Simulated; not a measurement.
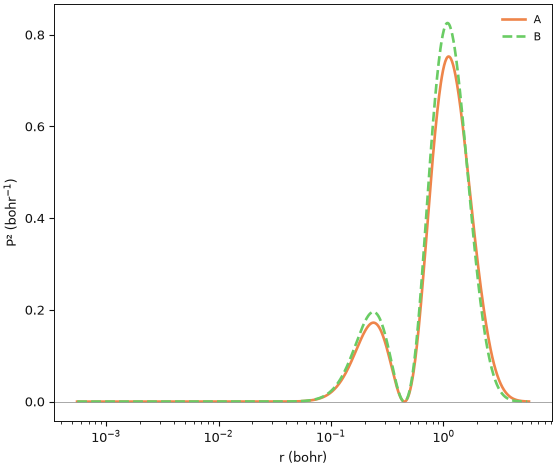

Two charge states of protactinium were computed: Pa³⁺ in [Rn] 5f2 (high spin); Pa⁴⁺ in [Rn] 5f1 (high spin). Level of theory: scalar-relativistic Kohn-Sham, SCAN, spin-polarised, spherical densities, finite nucleus. Computed with the in-house radial solver.

The plot shows P² of the 5f up orbital in both runs (large components where relativistic).

Assign A and B.

Answer. A is Pa³⁺ in [Rn] 5f2 (high spin) (⟨r⟩ = 1.48 bohr, eigenvalue −24.6 eV); B is Pa⁴⁺ in [Rn] 5f1 (high spin) (⟨r⟩ = 1.38 bohr, eigenvalue −37.8 eV). Fewer electrons screen less, so the orbital shrinks.

Of two timed runs behind this, the shorter needed 0.43 s of wall time and the longer 0.44 s, on one thread (processor not recorded).
